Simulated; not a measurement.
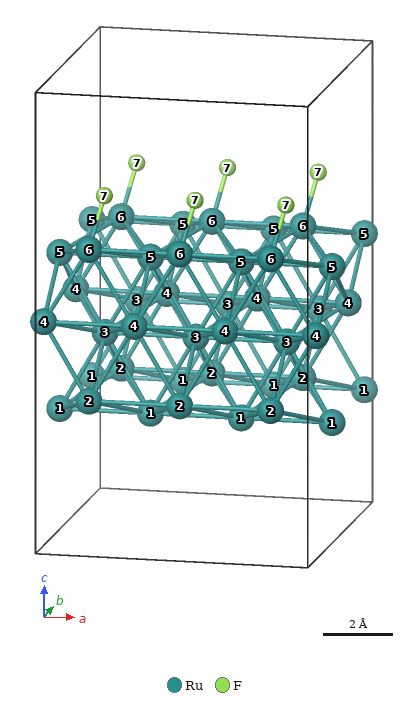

Fig. 1: The structure (ball-and-stick view of the 3 × 2 repeat of the cell, with the vacuum cut short, seen slightly off an axis; atoms are numbered from 1 in the order of the input).

Run report: Ru6F, single-point calculation (part 1 of 2)

The run: single-point calculation of Ru6F (slab, 7 atoms in the cell). Method and program: DFT PBE, scalar-relativistic, plane waves, PAW, spin-polarised.

The structure derives from an entry of the Crystallography Open Database. Figures and captions count atoms from 1; the log counts them from 0 in places.

Input
```yaml
crystal:
  lattice:
    - [2.720025088, 0.0, 0.0]
    - [0.0, 4.2967695003, 0.0]
    - [0.0, 0.0, 22.3384529343]
  atoms:
    - { symbol: Ru, position: [0.0, 0.75, 0.1790634299] }
    - { symbol: Ru, position: [0.5, 0.25, 0.2142137427] }
    - { symbol: Ru, position: [0.5, 0.75, 0.2845143683] }
    - { symbol: Ru, position: [0.0, 0.25, 0.3178703346] }
    - { symbol: Ru, position: [0.0, 0.75, 0.3888807339] }
    - { symbol: Ru, position: [0.5, 0.25, 0.418043853] }
    - { symbol: F, position: [0.625, 0.375, 0.4856402978], spin: 1.0 }
basis:
  ecutwfc: 420
kpoints:
  mp_grid: { grid: [10, 6, 1] }
hamiltonian:
  xc: pbe
scf:
  occupations: { method: gaussian, width: 0.1 }
output:
  forces: true
  eigenvalues: true
  populations: true
magnetization:
  spin_polarized: true
efield:
  axis: 3
  dipole_correction: true
  ramp_width: 0.04
```

Run as:
```bash
dft run input.yaml --threads 1 --pin off --max-ram 3072MiB --backend cpu --events-out ev --progress --plain --runs-dir out
```

The program's output
```
Engine: dft, x86_64-unknown-linux-gnu
Pseudopotentials: kind: paw
Pseudopotential: Ru, paw, valence charge 16, recommended cutoff 420 eV (normal), Ru.paw
Pseudopotential: F, paw, valence charge 7, recommended cutoff 420 eV (normal), F.paw
Functional definition: PBE
  parameter kappa = 0.804
  parameter beta = 0.06672455060314922
  exchange = pbe_x(kappa = kappa, mu = beta*pi^2/3)
  correlation = pbe_c(beta = beta)
Crystal: 7 atoms, lattice volume = 261.077 Å³
Basis set: ecut = 420 eV, 5141 PW (Γ), exchange–correlation on 40×60×300 points (8 copies of the dense FFT grid, shifted against one another)
Bands: 63, of which v1, the nominal top of the filled ones, is band 52 counted from 1 (51 counted from 0)
Symmetry: 1 space group operations
k-points: 32 of 60 (time reversal used)
Non-local potential: Ru, projectors of the file, l = 0: 3, l = 1: 2, l = 2: 2, l = 3: 1
Non-local potential: F, projectors of the file, l = 0: 2, l = 1: 2, l = 2: 1
PAW form: soft (Blöchl's): semilocal exchange-correlation on the pseudo side does not see the compensation charge
PAW one-centre angular grid: Ru, 590 points (default); XC on 64 Gauss nodes
PAW one-centre angular grid: F, 110 points (default); XC on 64 Gauss nodes
Initial density: superposition of atomic densities (neutral atoms: chi_scale 0, normalization atom)
Starting moments: Σ|m| = 1 μB on 1 of 7 sites
Initial wavefunctions: pseudopotential atomic-orbital guess
Functional: x = pbe(κ = 0.804, μ = 0.2195149727645171), c = pbe(β = 0.06672455060314922)
SCF iter   1: F=—  HF=-36077.988315 eV  |F-HF|=—  |Δ(HF+E_count)|=         —  Δρ=4.44e-2 (↑3.75e-2 ↓4.44e-2)  dr2=2.22e1  dr2_m=1.07e0  M=0.038 μB ∫|m|=0.128 μB  β_m=0.31  ethr=3.10e-3  p=-0.000 e·Å  D=-1.57e-7 V/Å  ΔV_dip=0.00 eV  dr2_dipole=2.52e-1  V_vac-E_F(+/−)=5.70/5.70 eV  ⟨swp⟩=8.4  Hψ=17824  notcnv=0
Mixer restart at iter 1: flushing history
efield: sawtooth ramp at fractional position 0.8124 (placed from the atoms, in the widest stretch of the axis that holds none; the zero of the levels goes with the place), width 0.0400; the density the first Hamiltonian is built on has a dipole p = -0.000 e·Å; the dipole correction subtracts the counter field D = -1.57e-7 V/Å, which shifts the + side's vacuum level by +0.00 eV against the − side's; the planar-averaged density in the ramp window peaks in size at 8.3e-7 e/Å³
preconditioner: auto → LDOS  [metal: Δε(μ)=0.021 eV  Ē_g=5.989 eV  σ=0.100 eV  W_gap=0.12  n_scr=48 (ndim 8)  ℏωp=16.9 eV  f_vac=0.588  D(μ)=6.25/eV (n_scr^D=36)]
spin=Collinear: LDOS preconditioning applied to the charge; magnetization (m = ρ↑ − ρ↓) channel mixes plain (no charge-response kernel on spin).
SCF iter   2: F=—  HF=-36075.097444 eV  |F-HF|=—  |Δ(HF+E_count)|=    2.89e0  Δρ=2.43e-2 (↑2.11e-2 ↓2.43e-2)  dr2=4.35e0  dr2_m=5.53e-1  M=0.029 μB ∫|m|=0.100 μB  β_m=0.41  ethr=3.10e-3  p=0.000 e·Å  D=4.07e-5 V/Å  ΔV_dip=-0.00 eV  dr2_dipole=7.25e-2  V_vac-E_F(+/−)=5.34/5.34 eV  ⟨swp⟩=2.2  Hψ=8100  notcnv=0  defer=159
density mixer auto → msr1: a metal under ldos (density of states about μ 2.25 of a free-electron gas's, 48 screened modes)
SCF iter   3: F=—  HF=-36074.862322 eV  |F-HF|=—  |Δ(HF+E_count)|=   2.35e-1  Δρ=9.03e-3 (↑9.03e-3 ↓8.12e-3)  dr2=1.50e-1  dr2_m=1.14e-1  M=0.016 μB ∫|m|=0.060 μB  β_m=0.53  ethr=3.10e-3  p=-0.015 e·Å  D=-1.04e-2 V/Å  ΔV_dip=0.23 eV  dr2_dipole=4.36e-4  V_vac-E_F(+/−)=5.26/5.03 eV  ⟨swp⟩=2.3  Hψ=6484  notcnv=0  defer=159
SCF iter   4: F=—  HF=-36074.931855 eV  |F-HF|=—  |Δ(HF+E_count)|=   6.95e-2  Δρ=2.79e-3 (↑2.79e-3 ↓1.85e-3)  dr2=1.08e-2  dr2_m=8.54e-3  M=0.006 μB ∫|m|=0.028 μB  β_m=0.61  ethr=1.46e-4  p=-0.040 e·Å  D=-2.78e-2 V/Å  ΔV_dip=0.62 eV  dr2_dipole=3.73e-4  V_vac-E_F(+/−)=5.47/4.85 eV  ⟨swp⟩=2.4  Hψ=6779  notcnv=0  defer=159
SCF iter   5: F=—  HF=-36074.936856 eV  |F-HF|=—  |Δ(HF+E_count)|=   5.00e-3  Δρ=5.34e-4 (↑5.34e-4 ↓5.23e-4)  dr2=2.28e-3  dr2_m=2.40e-4  M=0.002 μB ∫|m|=0.012 μB  β_m=0.60  ethr=1.05e-5  p=-0.052 e·Å  D=-3.63e-2 V/Å  ΔV_dip=0.81 eV  dr2_dipole=7.36e-5  V_vac-E_F(+/−)=5.58/4.77 eV  ⟨swp⟩=2.3  Hψ=7428  notcnv=0  defer=161
SCF iter   6: F=—  HF=-36074.937303 eV  |F-HF|=—  |Δ(HF+E_count)|=   4.47e-4  Δρ=2.13e-4 (↑1.87e-4 ↓2.13e-4)  dr2=3.52e-4  dr2_m=2.76e-5  M=0.001 μB ∫|m|=0.008 μB  β_m=0.61  ethr=2.21e-6  p=-0.053 e·Å  D=-3.68e-2 V/Å  ΔV_dip=0.82 eV  dr2_dipole=9.71e-7  V_vac-E_F(+/−)=5.57/4.75 eV  ⟨swp⟩=3.4  Hψ=8545  notcnv=0  defer=161
SCF iter   7: F=—  HF=-36074.937436 eV  |F-HF|=—  |Δ(HF+E_count)|=   1.33e-4  Δρ=8.86e-5 (↑7.24e-5 ↓8.86e-5)  dr2=5.73e-5  dr2_m=5.01e-6  M=0.001 μB ∫|m|=0.006 μB  β_m=0.64  ethr=3.42e-7  p=-0.053 e·Å  D=-3.71e-2 V/Å  ΔV_dip=0.83 eV  dr2_dipole=3.32e-7  V_vac-E_F(+/−)=5.56/4.73 eV  ⟨swp⟩=2.0  Hψ=5844  notcnv=0  defer=161
SCF iter   8: F=—  HF=-36074.937469 eV  |F-HF|=—  |Δ(HF+E_count)|=   3.32e-5  Δρ=2.70e-5 (↑2.60e-5 ↓2.70e-5)  dr2=6.79e-6  dr2_m=8.31e-7  M=0.000 μB ∫|m|=0.004 μB  β_m=0.67  ethr=5.56e-8  p=-0.054 e·Å  D=-3.72e-2 V/Å  ΔV_dip=0.83 eV  dr2_dipole=6.97e-7  V_vac-E_F(+/−)=5.55/4.72 eV  ⟨swp⟩=2.8  Hψ=7946  notcnv=0  defer=162
SCF iter   9: F=—  HF=-36074.937474 eV  |F-HF|=—  |Δ(HF+E_count)|=   4.60e-6  Δρ=1.59e-5 (↑1.27e-5 ↓1.59e-5)  dr2=1.58e-6  dr2_m=3.13e-7  M=0.000 μB ∫|m|=0.002 μB  β_m=0.72  ethr=6.59e-9  p=-0.054 e·Å  D=-3.73e-2 V/Å  ΔV_dip=0.83 eV  dr2_dipole=3.95e-7  V_vac-E_F(+/−)=5.55/4.72 eV  ⟨swp⟩=2.3  Hψ=6147  notcnv=0  defer=162
SCF iter  10: F=—  HF=-36074.937475 eV  |F-HF|=—  |Δ(HF+E_count)|=   1.17e-6  Δρ=8.79e-6 (↑8.73e-6 ↓8.79e-6)  dr2=4.87e-7  dr2_m=1.29e-7  M=0.000 μB ∫|m|=0.002 μB  β_m=0.70  ethr=1.54e-9  p=-0.054 e·Å  D=-3.74e-2 V/Å  ΔV_dip=0.84 eV  dr2_dipole=2.55e-8  V_vac-E_F(+/−)=5.55/4.72 eV  ⟨swp⟩=2.7  Hψ=7161  notcnv=0  defer=162
SCF iter  11: F=—  HF=-36074.937476 eV  |F-HF|=—  |Δ(HF+E_count)|=   3.63e-7  Δρ=5.42e-6 (↑5.42e-6 ↓3.68e-6)  dr2=1.17e-7  dr2_m=4.12e-8  M=-0.000 μB ∫|m|=0.001 μB  β_m=0.72  ethr=4.73e-10  p=-0.054 e·Å  D=-3.75e-2 V/Å  ΔV_dip=0.84 eV  dr2_dipole=8.25e-9  V_vac-E_F(+/−)=5.55/4.72 eV  ⟨swp⟩=2.5  Hψ=6632  notcnv=0  defer=162
SCF iter  12: F=—  HF=-36074.937476 eV  |F-HF|=—  |Δ(HF+E_count)|=   4.48e-8  Δρ=3.07e-6 (↑3.07e-6 ↓2.63e-6)  dr2=1.62e-8  dr2_m=1.81e-8  M=-0.000 μB ∫|m|=0.001 μB  β_m=0.86  ethr=1.13e-10  p=-0.054 e·Å  D=-3.75e-2 V/Å  ΔV_dip=0.84 eV  dr2_dipole=4.30e-9  V_vac-E_F(+/−)=5.55/4.72 eV  ⟨swp⟩=2.1  Hψ=5956  notcnv=0  defer=162
SCF iter  13: F=—  HF=-36074.937476 eV  |F-HF|=—  |Δ(HF+E_count)|=   4.92e-8  Δρ=1.51e-6 (↑1.51e-6 ↓1.51e-6)  dr2=1.79e-8  dr2_m=2.76e-9  M=-0.000 μB ∫|m|=0.000 μB  β_m=0.74  ethr=1.57e-11  p=-0.054 e·Å  D=-3.75e-2 V/Å  ΔV_dip=0.84 eV  dr2_dipole=1.58e-10  V_vac-E_F(+/−)=5.55/4.72 eV  ⟨swp⟩=2.9  Hψ=8477  notcnv=0  defer=162
SCF iter  14: F=—  HF=-36074.937476 eV  |F-HF|=—  |Δ(HF+E_count)|=   7.08e-9  Δρ=6.86e-7 (↑5.82e-7 ↓6.86e-7)  dr2=2.70e-9  dr2_m=8.03e-10  M=-0.000 μB ∫|m|=0.000 μB  β_m=0.87  ethr=1.57e-11  p=-0.054 e·Å  D=-3.75e-2 V/Å  ΔV_dip=0.84 eV  dr2_dipole=2.53e-10  V_vac-E_F(+/−)=5.55/4.72 eV  ⟨swp⟩=2.9  Hψ=7694  notcnv=0  defer=162
SCF iter  15: F=—  HF=-36074.937476 eV  |F-HF|=—  |Δ(HF+E_count)|=   3.84e-9  Δρ=4.99e-7 (↑4.14e-7 ↓4.99e-7)  dr2=9.76e-10  dr2_m=4.01e-10  M=-0.000 μB ∫|m|=0.000 μB  β_m=0.93  ethr=2.62e-12  p=-0.054 e·Å  D=-3.75e-2 V/Å  ΔV_dip=0.84 eV  dr2_dipole=3.21e-12  V_vac-E_F(+/−)=5.55/4.72 eV  ⟨swp⟩=10.6  Hψ=14760  notcnv=0
SCF iter  16: F=—  HF=-36074.937476 eV  |F-HF|=—  |Δ(HF+E_count)|=  6.84e-10  Δρ=3.29e-7 (↑3.29e-7 ↓3.29e-7)  dr2=5.38e-10  dr2_m=1.77e-10  M=-0.000 μB ∫|m|=0.000 μB  β_m=0.87  ethr=1.00e-12  p=-0.054 e·Å  D=-3.75e-2 V/Å  ΔV_dip=0.84 eV  dr2_dipole=4.76e-12  V_vac-E_F(+/−)=5.55/4.72 eV  ⟨swp⟩=2.6  Hψ=7934  notcnv=0
SCF iter  17: F=—  HF=-36074.937476 eV  |F-HF|=—  |Δ(HF+E_count)|=  2.11e-10  Δρ=2.21e-7 (↑2.18e-7 ↓2.21e-7)  dr2=6.55e-11  dr2_m=1.08e-10  M=-0.000 μB ∫|m|=0.000 μB  β_m=0.93  ethr=1.00e-12  p=-0.054 e·Å  D=-3.75e-2 V/Å  ΔV_dip=0.84 eV  dr2_dipole=5.61e-12  V_vac-E_F(+/−)=5.55/4.72 eV  ⟨swp⟩=2.1  Hψ=7435  notcnv=0
SCF iter  18: F=-36074.937476 eV  HF=-36074.937476 eV  |F-HF|=1.38e-10  |Δ(HF+E_count)|=  2.26e-10  Δρ=1.53e-7 (↑1.53e-7 ↓1.42e-7)  dr2=8.28e-11  dr2_m=4.04e-11  M=-0.000 μB ∫|m|=0.000 μB  ethr=1.00e-12  p=-0.054 e·Å  D=-3.75e-2 V/Å  ΔV_dip=0.84 eV  dr2_dipole=3.26e-12  V_vac-E_F(+/−)=5.55/4.72 eV  ⟨swp⟩=2.1  Hψ=7546  notcnv=0
SCF 1 converged in 18 iterations: F = -36074.937476 eV  dr2 = 8.28e-11
  greatest PAW one-centre occupation: 0.998 electrons in one spin orbital (limit 2), on the Ru atom at site 0 (counted from 0), in its partial waves of l = 0
```

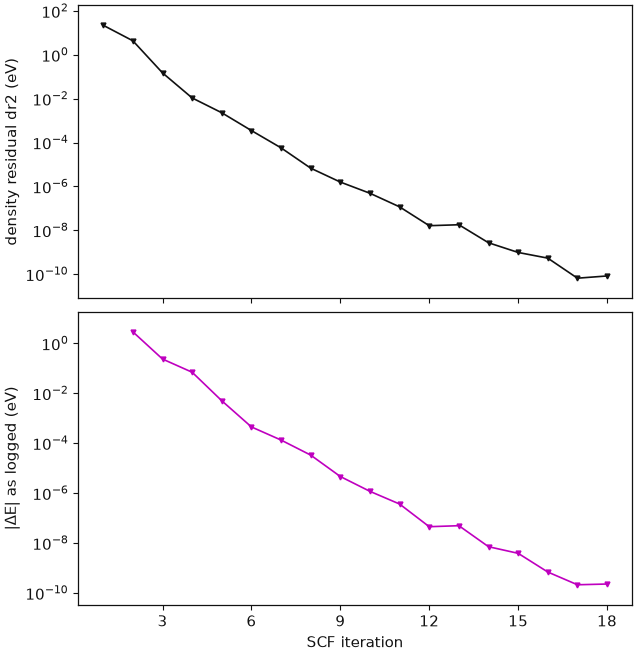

Fig. 2: Convergence of the self-consistent field: density residual dr2 and size of the energy change against the SCF iteration. The residual falls almost steadily, with no more than small rises.

The PBE single point behind this (7 atoms in its input) needed 94 s on one thread of Intel Xeon 6975P-C (Granite Rapids), with a peak memory of 0.97 GiB. The host was shared with other jobs. The program was a development build.
